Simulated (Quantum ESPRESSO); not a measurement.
# GaP (F-43m): phonons by level of theory, part 2 of 4

Wanted: the same phonon run on GaP (F-43m) at several levels.

Quantum ESPRESSO 7.5; DFT LDA, scalar-relativistic, plane waves, PseudoDojo norm-conserving pseudopotentials.

So far, gap on the k-mesh (eV): step 2 (a probe with smearing) 1.50; step 3 (relaxation) 1.44.

## Step 5: Zone-centre response

At q = 0 one unit cell holds all displacements; symmetry groups them into irreducible representations that are solved one by one. The response to a field gives ε∞ and the Born charges, which polar modes need.

Input file ph.in:

```
phonons
&INPUTPH
  prefix = 'x'
  outdir = './tmp'
  fildyn = 'g.dyn'
  tr2_ph = 1.0d-18
  epsil  = .true.
/
0.000000000000 0.000000000000 0.000000000000
```

Run with:

```bash
OMP_NUM_THREADS=1 mpirun -n 4 ph.x -nk 4 -in ph.in > ph.out
```

The log of the run:

```text
[banners, grids, parts of the stress and lines that vanish by symmetry left out]
[banner, memory and clock lines left out]
Program PHONON v.7.5

     ./tmp/x.save/

     IMPORTANT: XC functional enforced from input :
     Exchange-correlation= PW
                           (   1   4   0   0   0   0   0)
     Any further DFT definition will be discarded
     Please, verify this is what you really want

     G-vector sticks info

     Reading collected, re-writing distributed wavefunctions in ./tmp/

     Number and degeneracy of irreps per q-point
       N         xq(1)         xq(2)         xq(3)   N irreps
       1   0.000000000   0.000000000   0.000000000       2
        3   3

     Calculation of q =    0.0000000   0.0000000   0.0000000

     phonons

     bravais-lattice index     =            0
     lattice parameter (alat)  =       7.1989  a.u.
     unit-cell volume          =     263.8088 (a.u.)^3
     number of atoms/cell      =            2
     number of atomic types    =            2
     kinetic-energy cut-off    =      80.0000  Ry
     charge density cut-off    =     320.0000  Ry
     convergence threshold     =      1.0E-18
     beta                      =       0.7000
     number of iterations used =            4
     Exchange-correlation= PW
                           (   1   4   0   0   0   0   0)

     celldm(1)=    7.19893  celldm(2)=    0.00000  celldm(3)=    0.00000
     celldm(4)=    0.00000  celldm(5)=    0.00000  celldm(6)=    0.00000

     crystal axes: (cart. coord. in units of alat)
               a(1) = (  0.0000  0.7071  0.7071 )
               a(2) = (  0.7071  0.0000  0.7071 )
               a(3) = (  0.7071  0.7071  0.0000 )

     reciprocal axes: (cart. coord. in units 2 pi/alat)
               b(1) = ( -0.7071  0.7071  0.7071 )
               b(2) = (  0.7071 -0.7071  0.7071 )
               b(3) = (  0.7071  0.7071 -0.7071 )

     Atoms inside the unit cell:

     Cartesian axes

     site n.  atom      mass           positions (alat units)
        1  Ga     69.7230   tau(    1) = (    0.00000    0.00000    0.00000  )
        2  P      30.9738   tau(    2) = (    0.35355    0.35355    0.35355  )

     Computing dynamical matrix for
                    q = (   0.0000000   0.0000000   0.0000000 )

     25 Sym.Ops. (with q -> -q+G )

     G cutoff =  420.0746  (  25605 G-vectors)     FFT grid: ( 45, 45, 45)
     number of k points=    29
                       cart. coord. in units 2pi/alat
        k(    1) = (   0.0000000   0.0000000   0.0000000), wk =   0.0039062
        k(    2) = (   0.0883883   0.0883883  -0.0883883), wk =   0.0312500
        k(    3) = (   0.1767767   0.1767767  -0.1767767), wk =   0.0312500
        [... further k-points left out ...]

     PseudoPot. # 1 for Ga read from file:
     ./pseudo/Ga.upf
     Pseudo is Norm-conserving + core correction, Zval = 13.0
     Using radial grid of 1858 points,  6 beta functions with:
                l(1) =   0
                l(2) =   0
                l(3) =   1
                l(4) =   1
                l(5) =   2
                l(6) =   2

     PseudoPot. # 2 for P  read from file:
     ./pseudo/P.upf
     Pseudo is Norm-conserving + core correction, Zval =  5.0
     Using radial grid of 1298 points,  6 beta functions with:
                l(1) =   0
                l(2) =   0
                l(3) =   1
                l(4) =   1
                l(5) =   2
                l(6) =   2

     Mode symmetry, T_d (-43m)  point group:

     Electric field:
     Dielectric constant
     Born effective charges as d Force / d E

     Atomic displacements:
     There are    2 irreducible representations

     Representation     1      3 modes -  To be done

     Representation     2      3 modes -  To be done

     Alpha used in Ewald sum =   2.8000

     Electric Fields Calculation

      iter #   1   av.it.:   9.0
      thresh= 1.000E-02 alpha_mix =  0.700 |ddv_scf|^2 =  1.615E-07

      iter #   2   av.it.:  16.6
      thresh= 4.019E-05 alpha_mix =  0.700 |ddv_scf|^2 =  1.184E-08

      iter #   3   av.it.:  16.5
      thresh= 1.088E-05 alpha_mix =  0.700 |ddv_scf|^2 =  1.019E-10

      iter #   4   av.it.:  17.5
      thresh= 1.010E-06 alpha_mix =  0.700 |ddv_scf|^2 =  9.077E-12

      iter #   5   av.it.:  17.1
      thresh= 3.013E-07 alpha_mix =  0.700 |ddv_scf|^2 =  3.000E-13

      iter #   6   av.it.:  15.8
      thresh= 5.477E-08 alpha_mix =  0.700 |ddv_scf|^2 =  5.546E-15

      iter #   7   av.it.:  16.7
      thresh= 7.447E-09 alpha_mix =  0.700 |ddv_scf|^2 =  1.513E-16

      iter #   8   av.it.:  17.4
      thresh= 1.230E-09 alpha_mix =  0.700 |ddv_scf|^2 =  1.752E-19

     End of electric fields calculation

          Dielectric constant in cartesian axis

          (      11.587909622      -0.000000000       0.000000000 )
          (       0.000000000      11.587909622      -0.000000000 )
          (      -0.000000000      -0.000000000      11.587909622 )

          Effective charges (d Force / dE) in cartesian axis without acoustic sum rule applied (asr)

           atom    1  Ga    Mean Z*:        2.04106
      Ex  (        2.04106        0.00000        0.00000 )
      Ey  (        0.00000        2.04106       -0.00000 )
      Ez  (        0.00000        0.00000        2.04106 )
           atom    2  P     Mean Z*:       -2.16062
      Ex  (       -2.16062       -0.00000        0.00000 )
      Ey  (       -0.00000       -2.16062       -0.00000 )
      Ez  (        0.00000       -0.00000       -2.16062 )

          Effective charges Sum: Mean:       -0.11956
             -0.11956        0.00000        0.00000
             -0.00000       -0.11956       -0.00000
              0.00000       -0.00000       -0.11956

          Effective charges (d Force / dE) in cartesian axis with asr applied:
           atom    1  Ga    Mean Z*:        2.10084
      E*x (        2.10084        0.00000        0.00000 )
      E*y (        0.00000        2.10084        0.00000 )
      E*z (       -0.00000        0.00000        2.10084 )
           atom    2  P     Mean Z*:       -2.10084
      E*x (       -2.10084       -0.00000       -0.00000 )
      E*y (       -0.00000       -2.10084       -0.00000 )
      E*z (        0.00000       -0.00000       -2.10084 )

     Representation #   1 modes #   1   2   3

     Self-consistent Calculation

      iter #   1   av.it.:   7.9
      thresh= 1.000E-02 alpha_mix =  0.700 |ddv_scf|^2 =  4.598E-08

      iter #   2   av.it.:  17.1
      thresh= 2.144E-05 alpha_mix =  0.700 |ddv_scf|^2 =  3.741E-09

      iter #   3   av.it.:  17.1
      thresh= 6.116E-06 alpha_mix =  0.700 |ddv_scf|^2 =  6.051E-11

      iter #   4   av.it.:  17.6
      thresh= 7.779E-07 alpha_mix =  0.700 |ddv_scf|^2 =  6.727E-12

      iter #   5   av.it.:  17.5
      thresh= 2.594E-07 alpha_mix =  0.700 |ddv_scf|^2 =  2.461E-14

      iter #   6   av.it.:  17.1
      thresh= 1.569E-08 alpha_mix =  0.700 |ddv_scf|^2 =  1.739E-16

[...]
End of self-consistent calculation

     Convergence has been achieved

     Representation #   2 modes #   4   5   6

     Self-consistent Calculation

[...]
iter #   3   av.it.:  17.6
      thresh= 8.680E-05 alpha_mix =  0.700 |ddv_scf|^2 =  6.711E-10

      iter #   4   av.it.:  17.5
      thresh= 2.591E-06 alpha_mix =  0.700 |ddv_scf|^2 =  1.531E-11

      iter #   5   av.it.:  17.1
      thresh= 3.913E-07 alpha_mix =  0.700 |ddv_scf|^2 =  1.992E-13

      iter #   6   av.it.:  17.0
      thresh= 4.464E-08 alpha_mix =  0.700 |ddv_scf|^2 =  5.031E-15

      iter #   7   av.it.:  16.6
      thresh= 7.093E-09 alpha_mix =  0.700 |ddv_scf|^2 =  1.634E-16

      iter #   8   av.it.:  17.2
      thresh= 1.278E-09 alpha_mix =  0.700 |ddv_scf|^2 =  2.727E-18

      iter #   9   av.it.:  17.0
      thresh= 1.651E-10 alpha_mix =  0.700 |ddv_scf|^2 =  5.286E-20

     End of self-consistent calculation

     Convergence has been achieved

     Number of q in the star =    1
     List of q in the star:
          1   0.000000000   0.000000000   0.000000000

          Dielectric constant in cartesian axis

          (      11.587909622      -0.000000000       0.000000000 )
          (       0.000000000      11.587909622      -0.000000000 )
          (      -0.000000000      -0.000000000      11.587909622 )

          Effective charges (d Force / dE) in cartesian axis without acoustic sum rule applied (asr)

           atom    1  Ga    Mean Z*:        2.04106
      Ex  (        2.04106        0.00000        0.00000 )
      Ey  (        0.00000        2.04106       -0.00000 )
      Ez  (        0.00000        0.00000        2.04106 )
           atom    2  P     Mean Z*:       -2.16062
      Ex  (       -2.16062       -0.00000        0.00000 )
      Ey  (       -0.00000       -2.16062       -0.00000 )
      Ez  (        0.00000       -0.00000       -2.16062 )

          Effective charges Sum: Mean:       -0.11956
             -0.11956        0.00000        0.00000
             -0.00000       -0.11956       -0.00000
              0.00000       -0.00000       -0.11956

          Effective charges (d Force / dE) in cartesian axis with asr applied:
           atom    1  Ga    Mean Z*:        2.10084
      E*x (        2.10084        0.00000        0.00000 )
      E*y (        0.00000        2.10084        0.00000 )
      E*z (       -0.00000        0.00000        2.10084 )
           atom    2  P     Mean Z*:       -2.10084
      E*x (       -2.10084       -0.00000       -0.00000 )
      E*y (       -0.00000       -2.10084       -0.00000 )
      E*z (        0.00000       -0.00000       -2.10084 )

     Diagonalizing the dynamical matrix

     q = (    0.000000000   0.000000000   0.000000000 )

 **************************************************************************
     freq (    1) =       0.049585 [THz] =       1.653967 [cm-1]
     freq (    2) =       0.049585 [THz] =       1.653967 [cm-1]
     freq (    3) =       0.049585 [THz] =       1.653967 [cm-1]
     freq (    4) =      10.949780 [THz] =     365.245331 [cm-1]
     freq (    5) =      10.949780 [THz] =     365.245331 [cm-1]
     freq (    6) =      10.949780 [THz] =     365.245331 [cm-1]
 **************************************************************************

     Mode symmetry, T_d (-43m)  point group:

     freq (   1-   3) =          1.7  [cm-1]   --> T_2  G_15 P_4   I+R
     freq (   4-   6) =        365.2  [cm-1]   --> T_2  G_15 P_4   I+R
```

Run time: 3.3 min. Hardware: 4 MPI ranks of Arm Neoverse V1, shared host.

This step gave:

| Item | Value |
| --- | --- |
| miss of the charge sum rule | 0.1196 e |
| largest acoustic frequency at the zone centre before the sum rule | 1.65 cm⁻¹ |
| highest optical zone-centre mode (no LO-TO term) | 365.2 cm⁻¹ |
| lowest optical zone-centre mode | 365.2 cm⁻¹ |
| mean high-frequency dielectric constant | 11.59 |
| largest Born charge in size (third of the trace) | 2.161 e |

Born charge (rows field, columns displacement), before the sum rule (e), principal values of the symmetric part by kind of site:

| atom | atoms with these values | low | middle | high | mean |
| --- | --- | --- | --- | --- | --- |
| Ga1 | 1 | 2.04 | 2.04 | 2.04 | 2.04 |
| P2 | 1 | -2.16 | -2.16 | -2.16 | -2.16 |

In full for Ga1:

```
2.04 0.00 0.00
0.00 2.04 0.00
0.00 0.00 2.04
```

High-frequency dielectric tensor:

```
11.59  0.00  0.00
 0.00 11.59  0.00
 0.00  0.00 11.59
```

The acoustic modes at Γ come out as far as 1.6 cm⁻¹ from zero, where they should vanish, a small numerical error; the Born charges miss their sum rule by 0.12 e, too much: mesh or cutoff is short for the field response.

## Step 6: Modes with the sum rule

A rigid shift of the crystal must cost nothing, but grids and finite bases break this; the acoustic sum rule is imposed before the matrix is diagonalised again. With Born charges the intensities follow, and the static dielectric tensor.

Input file dynmat.in:

```
&INPUT
  fildyn = 'g.dyn'
  asr    = 'simple'
  fileig = 'dynmat.eig'
  lperm  = .true.
/
```

Run with:

```bash
dynmat.x -in dynmat.in > dynmat.out
```

The log of the run:

```text
[banner, memory and clock lines left out]
Program DYNMAT v.7.5

     Reading Dynamical Matrix from file g.dyn
     ...Force constants read
     ...epsilon and Z* read
     A direction for q was not specified:TO-LO splitting will be absent

     Polarizability (A^3 units)
     multiply by 0.220785 for Clausius-Mossotti correction
        32.937683    0.000000   -0.000000
        -0.000000   32.937683   -0.000000
         0.000000   -0.000000   32.937683

     IR activities are in (D/A)^2/amu units

# mode   [cm-1]    [THz]      IR
    1      0.00    0.0000    0.0000
    2      0.00    0.0000    0.0000
    3      0.00    0.0000    0.0000
    4    365.24   10.9497    4.7479
    5    365.24   10.9497    4.7479
    6    365.24   10.9497    4.7479

Electronic dielectric permittivity tensor (relative, adimensional)
        11.587910    0.000000   -0.000000
        -0.000000   11.587910   -0.000000
         0.000000   -0.000000   11.587910

 ... with zone-center polar mode contributions
        13.529666    0.000000    0.000000
         0.000000   13.529666    0.000000
         0.000000    0.000000   13.529666
```

Wall time 0.45 s (1 thread).

Numbers from this step:

```
mean static dielectric constant : 13.53
```

Unit eigenvectors of the mass-weighted matrix after the sum rule; no LO-TO term. The modes at Γ (shares of kinetic energy by element, %):

| mode | frequency (cm⁻¹) | symmetry | Ga % | P % |
| --- | --- | --- | --- | --- |
| 1 | 0.0 | acoustic | 69 | 31 |
| 2 | 0.0 | acoustic | 69 | 31 |
| 3 | 0.0 | acoustic | 69 | 31 |
| 4 | 365.2 | T2 | 31 | 69 |
| 5 | 365.2 | T2 | 31 | 69 |
| 6 | 365.2 | T2 | 31 | 69 |

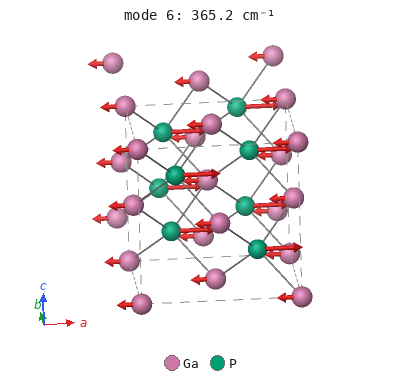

Displacement patterns of mode 6 at Γ; arrows are exaggerated. Bonds to atoms that aren't drawn are left out. 1×2×1 conventional cells are drawn. Some periodic images of atoms are drawn too.

Degenerate modes summed, no LO-TO term. Infrared lines, with heights relative to the strongest:

| position (cm⁻¹) | lines merged | label | IR intensity, relative |
| --- | --- | --- | --- |
| 365 | 3 | T2 | 100 |

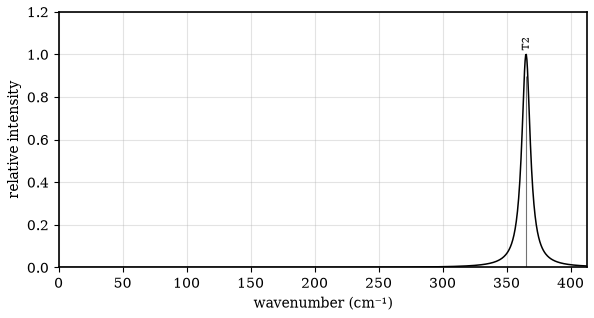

The infrared spectrum, broadened with Lorentzians of width 8 cm⁻¹; bars mark the lines.

Static dielectric tensor (ions relaxed, fixed cell):

```
13.53  0.00  0.00
 0.00 13.53  0.00
 0.00  0.00 13.53
```

The rule moves no optical mode by more than 0.1 cm⁻¹.

## Step 7: The LO-TO splitting (1 0 0)

A longitudinal polar mode sets up a macroscopic field that stiffens it; the term hangs on the direction from which q goes to zero.

Input file dynmat.in:

```
&INPUT
  fildyn = 'g.dyn'
  asr    = 'simple'
  fileig = 'dynmat.eig'
  q(1)   = 1.0
  q(2)   = 0.0
  q(3)   = 0.0
/
```

Run with:

```bash
dynmat.x -in dynmat.in > dynmat.out
```

The log of the run:

```text
[banner, memory and clock lines left out]
Program DYNMAT v.7.5

     Reading Dynamical Matrix from file g.dyn
     ...Force constants read
     ...epsilon and Z* read

     Polarizability (A^3 units)
     multiply by 0.220785 for Clausius-Mossotti correction
        32.937683    0.000000   -0.000000
        -0.000000   32.937683   -0.000000
         0.000000   -0.000000   32.937683

     IR activities are in (D/A)^2/amu units

# mode   [cm-1]    [THz]      IR
    1     -0.00   -0.0000    0.0000
    2      0.00    0.0000    0.0000
    3      0.00    0.0000    0.0000
    4    365.24   10.9497    4.7479
    5    365.24   10.9497    4.7479
    6    394.66   11.8316    4.7479
```

It took 0.45 s on 1 thread.

Read from the output:

```
highest mode moved by the LO-TO term : 394.7 cm⁻¹
```

Zone-centre frequencies as printed; negative means imaginary. Modes:

| mode | frequency (cm⁻¹) |
| --- | --- |
| 1 | 0 |
| 2 | 0 |
| 3 | 0 |
| 4 | 365.2 |
| 5 | 365.2 |
| 6 | 394.7 |

The field moves one mode, from 365 to 395 cm⁻¹; the others stay.

## Step 8: Relaxation, PBE, PseudoDojo NC

Each level has its own equilibrium cell, and frequencies belong to that cell.

The potential files change with the level, under the same file names as before.

This step: DFT PBE, scalar-relativistic, plane waves, PseudoDojo norm-conserving pseudopotentials (Quantum ESPRESSO 7.5).

Input file relax.in:

```
&CONTROL
  calculation   = 'vc-relax'
  prefix        = 'x'
  outdir        = './tmp'
  pseudo_dir    = './pseudo'
  tprnfor       = .true.
  tstress       = .true.
  forc_conv_thr = 2.0d-05
  etot_conv_thr = 1.0d-07
  nstep         = 40
/
&SYSTEM
  ibrav       = 0
  nat         = 2
  ntyp        = 2
  ecutwfc     = 96
  occupations = 'fixed'
  nbnd        = 11
/
&ELECTRONS
  conv_thr         = 1.0d-11
  mixing_beta      = 0.7
  electron_maxstep = 100
/
&IONS
/
&CELL
  press_conv_thr = 0.2
/
ATOMIC_SPECIES
 Ga     69.7230  Ga.upf
 P      30.9738  P.upf
CELL_PARAMETERS angstrom
     0.000000000    2.693731026    2.693731026
     2.693731026    0.000000000    2.693731026
     2.693731026    2.693731026    0.000000000
ATOMIC_POSITIONS crystal
 Ga     0.000000000   0.000000000   0.000000000
 P      0.250000000   0.250000000   0.250000000
K_POINTS automatic
 8 8 8 0 0 0
```

Run with:

```bash
OMP_NUM_THREADS=1 mpirun -n 4 pw.x -nk 4 -in relax.in > relax.out
```

The log of the run:

```text
[banners, grids, parts of the stress and lines that vanish by symmetry left out]
[banner, memory and clock lines left out]
Program PWSCF v.7.5

[...]
kinetic-energy cutoff     =      96.0000  Ry
     charge density cutoff     =     384.0000  Ry
     scf convergence threshold =      1.0E-11
[...]
energy convergence thresh.=      1.0E-07
     force convergence thresh. =      2.0E-05
     press convergence thresh. =      2.0E-01
     Exchange-correlation= PBE
                           (   1   4   3   4   0   0   0)
[...]
24 Sym. Ops. (no inversion) found
[...]
number of k points=    29
[...]
End of self-consistent calculation
[...]
highest occupied, lowest unoccupied level (ev):     8.0806    9.6615
!    total energy              =    -166.85464886 Ry
[...]
convergence has been achieved in  11 iterations
[...]
kinetic-energy cutoff     =      96.0000  Ry
     charge density cutoff     =     384.0000  Ry
     scf convergence threshold =      1.0E-13
[...]
press convergence thresh. =      2.0E-01
     Exchange-correlation= PBE
                           (   1   4   3   4   0   0   0)
[...]
24 Sym. Ops. (no inversion) found
[...]
number of k points=    29
[...]
End of self-consistent calculation
[...]
highest occupied, lowest unoccupied level (ev):     7.2041    8.7629
!    total energy              =    -166.85809712 Ry
[...]
convergence has been achieved in  12 iterations
[...]
atom    1 type  1   force =     0.00000000   -0.00000000    0.00000000
     atom    2 type  2   force =     0.00000000    0.00000000    0.00000000
     Total force =     0.000000     Total SCF correction =     0.000000
[...]
total   stress  (Ry/bohr**3)                   (kbar)     P=        0.01
[...]
XML data file, charge density, pseudopotentials, collected wavefunctions
```

Elapsed: 44 s, on 4 MPI ranks.

The steps of the relaxation:

| step | energy less that of the first step (eV) | largest force (eV/Å) | pressure (GPa) | volume (Å³) |
| --- | --- | --- | --- | --- |
| 1 | 0.0000 | 0.0000 | 5.93 | 39.09 |
| 2 | -0.0331 | 0.0000 | 3.04 | 40.29 |
| 3 | -0.0467 | 0.0000 | 0.30 | 41.62 |
| 4 | -0.0468 | 0.0000 | 0.02 | 41.77 |
| 5 | -0.0468 | 0.0000 | 0.00 | 41.78 |
| 6 | -0.0469 | 0.0000 | 0.00 | 41.78 |

| conventional cell, symmetrised | before | after | change |
| --- | --- | --- | --- |
| a (Å) | 5.387 | 5.508 | +2.2 % |
| b (Å) | 5.387 | 5.508 | +2.2 % |
| c (Å) | 5.387 | 5.508 | +2.2 % |
| volume (Å³/atom) | 19.55 | 20.89 | +6.9 % |

Final coordinates:

```
Ga P
1.0
     0.00000    2.75413    2.75413
     2.75413    0.00000    2.75413
     2.75413    2.75413    0.00000
Ga P
1 1
Cartesian
  0.0000 0.0000 0.0000
  1.3771 1.3771 1.3771
```

This step gave:

```
volume per atom   : 20.89 Å³
pressure          : 0.001 GPa
gap on the k-mesh : 1.559 eV
```

The volume changes by +6.9 % from the cell with which this run began.

[end of part 2 of 4]

[Host names and launcher messages were left out of these logs when they were recorded.]

[Logs are printed without paths, hosts, clocks, repeated set-up lines and the standing remarks that a program may print on its own settings, such as how far it seeks lower states.]

[Hosts, paths, dates, database ids (printed as entryN), source tags and the programs' standing remarks are cut or masked in the printed files.]
